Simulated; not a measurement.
# Charge state +1 of H_F in KF (Fm-3m), part 2 of 2

Aim: the structure, spin and electronic states of H_F in KF (Fm-3m) with charge +1. The model is a cell of 54 host atoms with 1 F taken out and 1 H put in.

Plane-wave PAW DFT, PBEsol; relaxation and single points of a defect supercell at fixed charge in a uniform background.

So far: Starting point; Geometry, PBEsol.

## Step 2: Geometry, PBEsol (continued)

Level of this step: plane-wave PAW DFT, PBEsol; relaxation of all atoms of a defect supercell at fixed charge in a uniform background; PAW set soft_1.

Step by step:

```csv
step,energy less that of the first step (eV),largest force component (eV/Å)
1,0.0000,0.8200
2,-0.8027,0.1425
3,-0.8573,0.0495
4,-0.8645,0.0032
```

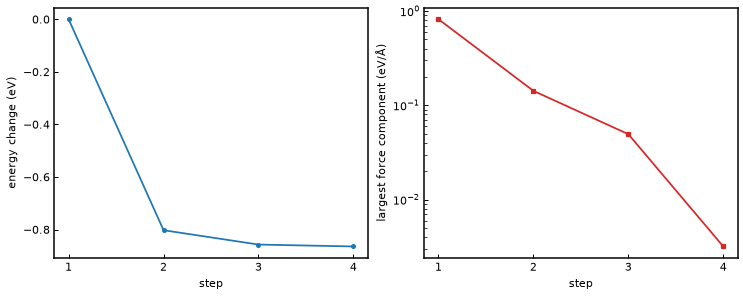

Energy and largest force along the relaxation.

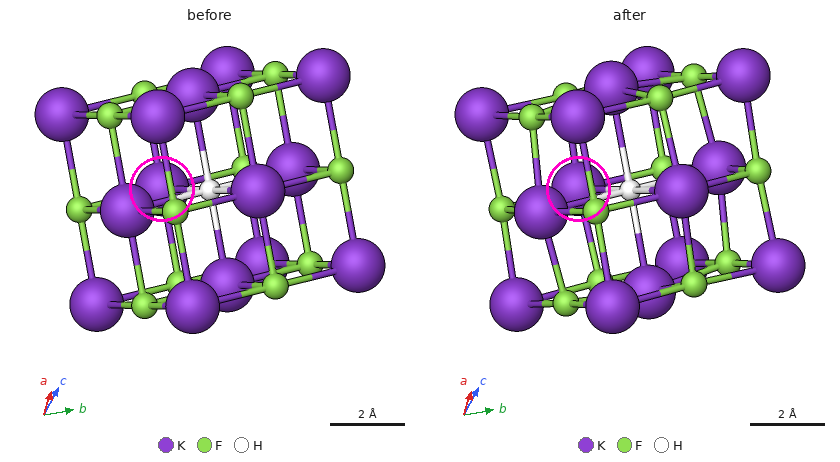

Before and after: the atoms that start within 5 Å of the centre. K29, which moves most, is ringed if it is among them.

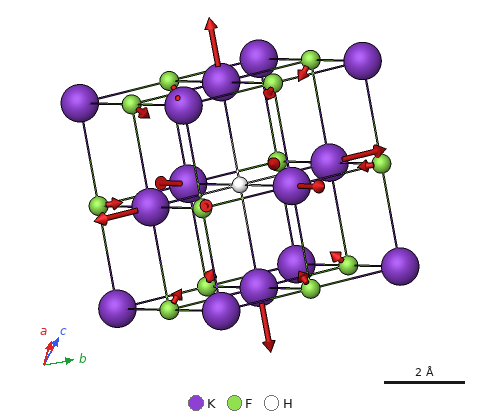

Displacements in the relaxation from the typed sites near the centre, exaggerated, the mean shift taken out; the longest in the cell stands for 0.20 Å.

The atoms that moved most (Å, from the sites as typed, ahead of the random displacement, the mean shift of all atoms taken out):

```csv
atom,dx,dy,dz,length
K29,0.001,0.000,-0.204,0.204
K35,0.204,-0.001,0.000,0.204
K33,0.000,-0.203,0.001,0.203
K51,-0.001,0.001,0.203,0.203
K45,-0.202,-0.001,-0.001,0.202
K47,-0.001,0.202,0.000,0.202
F30,-0.051,-0.051,0.001,0.072
F22,0.051,0.000,0.049,0.071
```

The largest force component ends at 0.0032 eV/Å, within the tolerance of 0.02 eV/Å. The energy fell by 0.86 eV, counted from the randomly displaced start.

Neighbours of H28 at the end:

```csv
atom,distance (Å)
K35,2.847
K33,2.855
K29,2.856
K51,2.859
K47,2.859
K45,2.868
F16,3.674
F12,3.675
F30,3.676
F34,3.677
F10,3.679
F32,3.683
F24,3.683
F46,3.688
F22,3.689
F26,3.690
```

## Step 3: Single point on the relaxed structure

Defect states can disperse in a cell of this size, so the energy is taken again at a 2×2×2 shifted mesh, on the relaxed structure. This run also reports how far each state near the gap is spread, and the spin density at the nuclei.

The sampling is now a 2×2×2 shifted mesh.

qp1_M1.point/input.yaml reads:

```yaml
crystal:
  checkpoint: "../qp1_M1.relax.run"
  host: checkpoint
total_charge: 1
basis:
  ecutwfc: 420
  xc_grid: 2
hamiltonian:
  xc: pbesol
  pseudopotentials: { kind: paw, paw: { folder: soft_1 }, xc_functional: pbe }
kpoints:
  mp_grid: { grid: [2, 2, 2], shift: [0.5, 0.5, 0.5] }
magnetization:
  spin_polarized: true
  initial_magnetization: 1
  spin_locking: { lock_magnetization: hard }
scf:
  occupations: { method: fermi_dirac, width: 0.01 }
  max_iter: 100
output:
  forces: true
  eigenvalues: true
  charged_corrections:
    epsilon: 2.02
    static_epsilon: 6.21
    defect_position: [0.5, 0.5, 0.5]
  eigenstates: { localisation: true }
  populations: true
  efg: {}
checkpoint:
  read: "../qp1_M1.relax.run"
  write: "../qp1_M1.point.run"
  compress: false
  write_wavefunctions: false
  write_every: 100000
```

Command:

```
dft run input.yaml --threads 4 --pin off --max-ram 7536MiB --backend cpu --events-out ev --progress --plain --runs-dir out
```

Numbers of over 12 decimals in the logs are rounded to 6 here.

Log:

```text
[...]
crystal.checkpoint: the structure is that of <dir>, a `relax` run, at its step 4: its result, under pbesol at a charge of 1 e; 54 atoms read, 0 with a starting moment; crystal.structure_sha256 for this input is
[...]
Crystal: 54 atoms, lattice volume = 1009.949 Å³
Basis set: ecut = 420 eV, 19795 PW (Γ), exchange–correlation on 160×160×160 points (8 copies of the dense FFT grid, shifted against one another)
Bands: 267, of which v1, the nominal top of the filled ones, is band 213 counted from 1 (212 counted from 0)
Symmetry: 1 space group operations
[...]
k-points: 4 of 8 (time reversal used)
[...]
Stability of the state it starts from, as read at its close in the collinear treatment: not read negative (Ritz values of 1 − χ₀K, real part plus size of imaginary part, from 0.84 to 1.1, by its mixing steps under no symmetry); [...]
Starting moments: Σ|m| = 1 μB on 54 of 54 sites; this step starts from the density that it was given
[...]
iter 1 solved again at ethr=3.13e-9 eV; its pass at ethr=3.10e-3 eV (dr2=1.33e-5 eV) is discarded
[...]
SCF iter   5: F=-61831.994257 eV  HF=-61831.994257 eV  |F-HF|=1.00e-8  |Δ(HF+E_count)|=   5.19e-7  Δρ=6.90e-7 (↑6.54e-7 ↓6.90e-7)  dr2=1.32e-8  dr2_m=3.61e-10  M=1.000 μB ∫|m|=1.023 μB  ethr=2.35e-11  ⟨swp⟩=9.2  Hψ=9574  notcnv=0
SCF 1 converged in 5 iterations: F = -61831.994257 eV  dr2 = 1.32e-8
[...]
SCF converged after 5 iterations
Magnetization: 1.0000 μB (213.0000 up, 212.0000 down)
Absolute magnetization: 1.0228 μB (∫|ρ↑−ρ↓|, with the PAW one-centre terms)
[...]
Per-site moments (μB) at R_I (Å): [(0.000135491, 1.081410), (1.860855203214785e-5, 1.091864), (9.22071004492615e-6, 1.092006), [... 51 left out ...]
Free energy (F): -61831.994257 eV
[...]
Internal energy: -61831.994257 eV  (E = F + TS)
E sigma→0 (E₀):  -61831.994257 eV
Fermi energy:    2.589507 (↑ 4.711796, ↓ 2.586193) eV
[...]
--- Forces (eV/Å), atoms counted from 1 ---
  atom   1  K      0.00003106    -0.00054910     0.00041908
  atom   2  F      0.00053118     0.00069120     0.00076881
  [... 7 atoms left out ...]
  atom  10  F     -0.00009506    -0.00028216    -0.00122586
  [... 11 atoms left out ...]
  atom  22  F     -0.00223828     0.00052156    -0.00083963
  [... 1 atom left out ...]
  atom  24  F     -0.00054329     0.00122928    -0.00162945
  [... 3 atoms left out ...]
  atom  28  H     -0.00318929     0.00068954     0.00028724
  atom  29  K     -0.00029272    -0.00060060     0.00201846
  [... 3 atoms left out ...]
  atom  33  K     -0.00071575     0.00051324    -0.00025680
  [... 1 atom left out ...]
  atom  35  K     -0.00007211     0.00175460    -0.00037293
  [... 9 atoms left out ...]
  atom  45  K      0.00223438     0.00083788     0.00088600
  [... 1 atom left out ...]
  atom  47  K      0.00087891    -0.00041702     0.00074204
  [... 3 atoms left out ...]
  atom  51  K      0.00034061    -0.00023429    -0.00121059
  [... 3 atoms left out ...]
  max |Σ_I F_I| component: 3.83e-6 eV/Å
--- PAW observables at the nuclei: V_zz in 10²¹ V/m², potentials from the cell's mean, atoms counted from 1 ---
  [... 18 lines on atoms farther from the defect left out ...]
  atom  10  F  V_zz =    +0.452764   η = 0.5495   by run symmetry: allowed
            electrostatic potential = -736.139568 V   contact ρ = 3116.038057 e/Å³   contact ρ_s (e/Å³): all electrons +0.001442, valence +0.005355
  [... 22 lines on atoms farther from the defect left out ...]
  atom  22  F  V_zz =    +0.450218   η = 0.5432   by run symmetry: allowed
[...]
atom  24  F  V_zz =    +0.450464   η = 0.5457   by run symmetry: allowed
[...]
atom  28  H  V_zz =    +0.000164   η = 0.5637   by run symmetry: allowed
[...]
atom  29  K  V_zz =    +2.460633   η = 0.0017   by run symmetry: allowed
[...]
atom  33  K  V_zz =    +2.462793   η = 0.0007   by run symmetry: allowed
[...]
atom  35  K  V_zz =    +2.459207   η = 0.0021   by run symmetry: allowed
[...]
atom  45  K  V_zz =    +2.467488   η = 0.0039   by run symmetry: allowed
[...]
atom  47  K  V_zz =    +2.469097   η = 0.0023   by run symmetry: allowed
[...]
atom  51  K  V_zz =    +2.463385   η = 0.0031   by run symmetry: allowed
[...]
--- Charged-cell corrections in eV (Makov–Payne, q = +1.000 e, ε = 2.020 of the electrons, 6.210 with the ions) ---
[...]
E_corr1          = +1.026070  (monopole, q²α_M/2εL)
  F Makov-Payne    = n/a  (the rows are of the electrons' constant alone; dft place-levels tells what screens the charge)
[...]
--- Band table (eV; the first three rows and the last of 8) ---
[...]
[... further k-points left out ...]
--- Löwdin populations: 54 sites ---
  site symbol       q [e]    m [muB]
     0      K      8.1411     0.0001
     1      F      7.7719     0.0000
  [... 7 atoms left out ...]
     9      F      7.7705     0.0023
  [... 11 atoms left out ...]
    21      F      7.7705     0.0022
  [... 1 atom left out ...]
    23      F      7.7705     0.0022
  [... 3 atoms left out ...]
    27      H      0.9561     0.9053
    28      K      8.1420     0.0089
  [... 3 atoms left out ...]
    32      K      8.1421     0.0089
  [... 1 atom left out ...]
    34      K      8.1421     0.0090
  [... 9 atoms left out ...]
    44      K      8.1420     0.0088
  [... 1 atom left out ...]
    46      K      8.1420     0.0089
  [... 3 atoms left out ...]
    50      K      8.1420     0.0089
  [... 3 atoms left out ...]
  spilling = 0.005143 (of n_electrons = 425.000000)
```

Elapsed: 2.5 min, on 4 threads of Intel Xeon Platinum 8259CL at 2.50GHz (Skylake/Cascade Lake), shared host; peak memory 5.2 GiB.

Under PBEsol at a 2×2×2 shifted mesh the largest force component on this structure is 0.00 eV/Å.

From eigenstates.tsv, first k-point; energies on the run's zero. The participation number counts the atoms that a state is spread over, of 54; bands count from 0.

```csv
spin,band,energy (eV),occupation,participation,largest share on,share
down,206,1.474,1.00,12.1,F2,0.14
down,207,1.474,1.00,12.0,F2,0.14
down,208,1.475,1.00,14.2,F2,0.11
down,209,1.477,1.00,12.0,F8,0.11
down,210,1.508,1.00,15.1,F52,0.10
down,211,1.508,1.00,15.1,F48,0.10
down,212,3.660,0.00,1.5,H28,0.80
down,213,7.984,0.00,53.2,H28,0.02
down,214,9.045,0.00,33.2,H28,0.11
down,215,9.233,0.00,13.7,H28,0.21
down,216,9.234,0.00,13.7,H28,0.21
up,207,1.473,1.00,11.9,F2,0.14
up,208,1.473,1.00,11.9,F2,0.14
up,209,1.475,1.00,14.1,F2,0.11
up,210,1.477,1.00,11.9,F8,0.11
up,211,1.507,1.00,15.0,F52,0.10
up,212,1.507,1.00,15.0,F48,0.10
up,213,7.903,0.00,53.5,H28,0.03
up,214,8.789,0.00,13.0,H28,0.24
up,215,8.853,0.00,7.9,H28,0.31
up,216,8.854,0.00,7.9,H28,0.31
up,217,9.485,0.00,41.3,H28,0.09
```

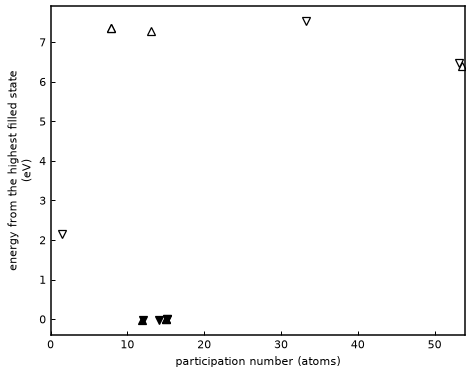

States next to the filling edge at the first k-point: energy against spread. Filled marks are occupied, open marks empty; triangles up and down are the spins.

Under PBEsol at the first k-point of a 2×2×2 shifted mesh, the highest filled state is spin down, spread over 15 of 54 atoms, and the lowest empty one, 2.15 eV above it, is spin down, spread over 2 of 54 atoms.

Valence electrons by atom (Löwdin), nearest atoms first, with the excess over far atoms of the same element, which can also hold differences between inequivalent host sites (the log counts sites from 0):

```csv
atom,distance from the centre (Å),electrons,excess
H28,0.01,0.956,-
K29,2.85,8.142,0.002
K45,2.86,8.142,0.001
K47,2.86,8.142,0.002
K33,2.86,8.142,0.002
K35,2.86,8.142,0.002
K51,2.86,8.142,0.002
F22,3.68,7.771,-0.001
```

The largest moments in the atoms' spheres: H28 0.84, K35 0.00, K33 0.00, K29 0.00, K51 0.00, K47 0.00 μB.

Isotropic hyperfine couplings from the contact spin densities (Fermi contact term with core polarisation, no dipolar part), the largest:

```csv
atom,isotope,distance from the centre (Å),contact spin density (e/Å³),A (MHz)
H28,1H,0.01,2.11,1396.6
F18,19F,5.34,0.00244,1.5
F14,19F,5.34,0.00239,1.5
F6,19F,5.34,0.00238,1.5
F50,19F,5.35,0.00236,1.5
F42,19F,5.34,0.00236,1.5
F38,19F,5.34,0.00230,1.4
K35,39K,2.86,0.0421,1.3
K33,39K,2.86,0.0409,1.3
K29,39K,2.85,0.0406,1.3
```

From the caveats of place-levels on the PBEsol run of this state at a 2×2×2 shifted mesh, each cut to its opening words:

- charge +1 (1 μB): its alignment with the host at atomic sites is doubtful: the cell is too small to show whether the defect's potential has decayed: take a larger one
- charge +1 (1 μB): flagged: stability check not made

## Step 4: Results

| Property | Result |
| --- | --- |
| charge | +1 |
| total moment | 1.00 μB, locked in the input |
| energy gained in the first finished relaxation of this state as set up | 0.86 eV, from the randomly displaced start |
| largest displacement from the ideal sites | 0.20 Å |
| neighbours of H28 | K 2.85, K 2.85, K 2.86, K 2.86, K 2.86, K 2.87 Å |
| correction by place-levels, image charge and alignment (PBEsol) | 0.28 eV |
| move of H28 off its site | 0.01 Å |
| highest filled state at the first k-point | spin down, spread over 15 of 54 atoms |
| lowest empty state at the first k-point | 2.15 eV above it, spin down, spread over 2 of 54 atoms |
| largest moment in an atom's sphere | 0.84 μB on H28 |
| largest contact hyperfine coupling | 1397 MHz (1H, H28) |

What this shows: At charge +1 the cell relaxes by 0.86 eV from its start (a figure that depends in part on that start) in its first finished relaxation; after the last one (PBEsol) atoms stand up to 0.20 Å from the ideal sites; at the first k-point the highest filled state is spread over 15 of 54 atoms and the lowest empty one lies 2.15 eV above it. place-levels (PBEsol) holds charge +1 at 1 μB, and puts (+1/0) at 1.30 eV above the valence top, with a gap of 6.15 eV. The energy fell by 0.865 eV from the randomly displaced start; against the sites as typed, K29 ends farthest off, by 0.20 Å, once the mean shift is taken out. Against a neutral run at the same places, place-levels reads the difference in charge as narrow (0.62 Å where it is widest against the cell, wide from 1.59 Å); the carrier so read can be that of either run. What this leaves open: PBEsol makes the gap too small and tends to spread out bound carriers.

[Logs are printed without paths, hosts, clocks, repeated set-up lines and the standing remarks that a program may print on its own settings, such as how far it seeks lower states.]

[Hosts, paths, dates, database ids (printed as entryN), source tags and the programs' standing remarks are cut or masked in the printed files.]

[A defect's name tells the site on which it was built; relaxed atoms can leave that site.]

[For some hosts the program warned that the k-mesh of the response run may be too coarse for force constants and the static dielectric constant; such warnings are not shown here.]
